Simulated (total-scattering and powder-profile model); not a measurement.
# Mg₃GaNi₂: how vibrations blur the distances

Mg₃GaNi₂, cubic, space group Fd3̄m (No. 227), a = 11.489 Å. G(r) was computed for X-rays from the same positions with three strengths of thermal motion, and cut at Q = 30 Å⁻¹.

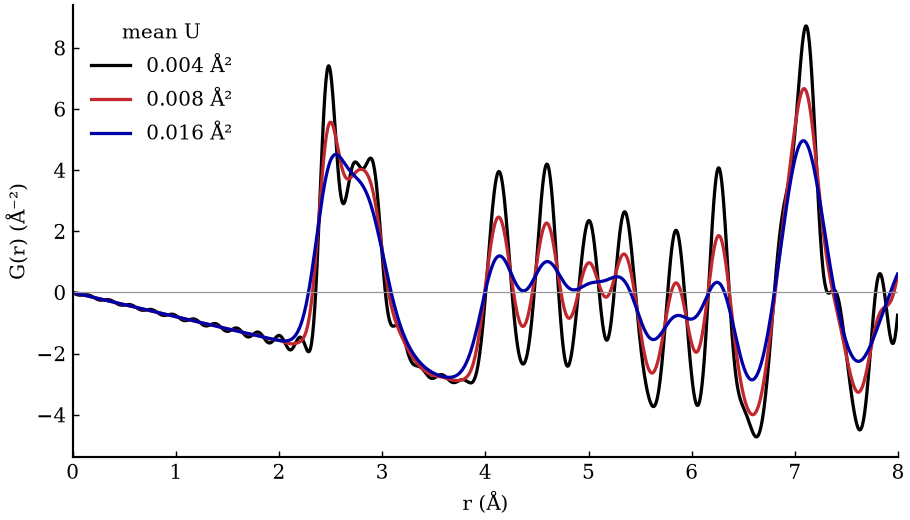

The highest peak shown, at 7.11 Å, sinks from 8.7 to 5.0 Å⁻² as the mean square displacement of the atoms (along one direction) goes from 0.004 to 0.016 Å². A pair's distance spreads by the displacements of both atoms, so its peak has the variance Uᵢ + Uⱼ; the number of pairs, and with it the area, stays. The model lets near neighbours move partly together, which keeps the first peaks sharper than the far ones.
